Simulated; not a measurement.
# Relaxation around an O interstitial in Li₂O

An O interstitial in Li₂O, a crystal with space group Fm3̄m: charge state −2, in a supercell of 82 atoms. The atoms were relaxed with PBEsol.

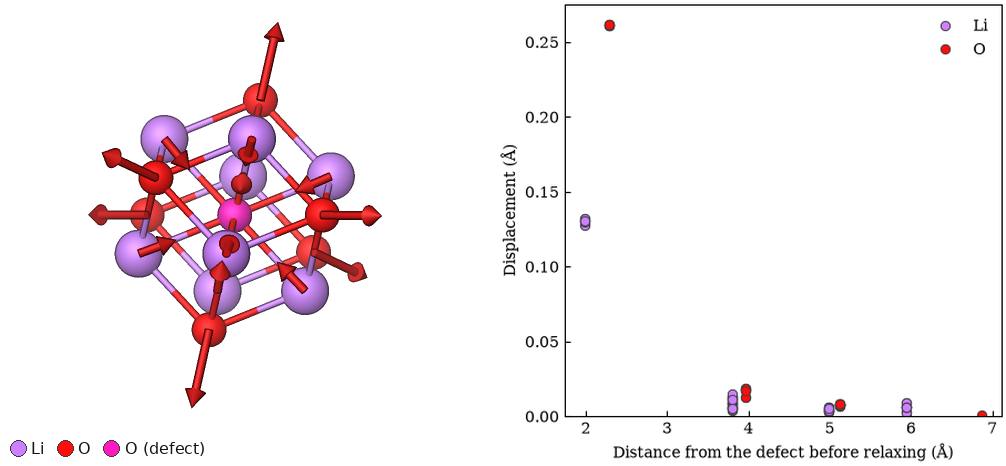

Left: the surroundings of the defect before relaxing, with arrows 6 times as long as the displacements. Right: how far each other atom moves.

The nearest neighbours of the O atom are eight Li. Their distance from it shrinks from 1.98 to 1.85 Å on average. The largest displacement of another atom is 0.26 Å; beyond 4.9 Å, half the shortest distance between a defect and its periodic image, no atom moves by more than 0.01 Å.

Cost of the run (relaxation of atoms, PBEsol, Li27O14, 82 atoms, charge -2, k-mesh 1×1×1, cutoff 420 eV): 29 s of wall time on 4 threads of Arm Neoverse V2, shared host.
